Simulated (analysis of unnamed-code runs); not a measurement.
# A hopping polaron: electron on V in VBrO

In VBrO (Pmmn) one electron was added, which traps itself on a V atom with the lattice distorted round it. The picture follows the energy (PBEsol+U, 48 atoms) while all atoms move in a straight line from the structure with the electron on one atom to that with it on another, 3.8 Å away, keeping the lowest state found at each point.

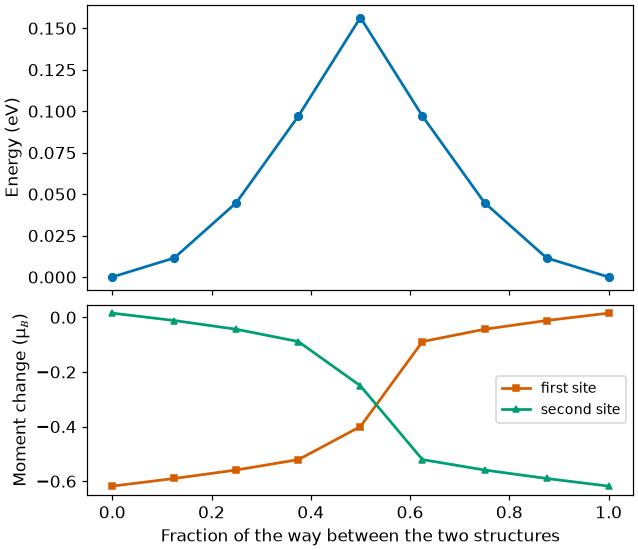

The energy rises to 0.16 eV halfway, and both ends are alike. At the start the electron sits on the first V atom, whose moment differs from that in the host by −0.62 μB; at the end it sits on the second. At the top both atoms share it (−0.40 and −0.25 μB). The straight line between the structures isn't the lowest path, and only a few of its points were run, so this is a rough figure for the barrier. Both the trapping and the barrier depend on the U that was chosen. The host's structure is taken as given; whether VBrO has it at room conditions isn't tested.

Unless a measurement is named, the values are calculated.

Measured cost of this study's runs, whether or not they are used above (PBEsol+U, spin-polarised, VBrO, 48 atoms, k-mesh 1×1×1, cutoff 420 eV), all on 8 threads of Arm Neoverse V2, shared host:

| run | charge | runs | wall time |
| --- | --- | --- | --- |
| relaxation of atoms | 0 | 1 | 52 s |
| relaxation of atoms | -1 | 2 | 42 s each |
| SCF, from a saved state | -1 | 10 | 9.6 to 18 s each |
| SCF | -1 | 1 | 78 s |

Each time is that of one step. Some steps read the files of earlier runs, which need not all be listed here.
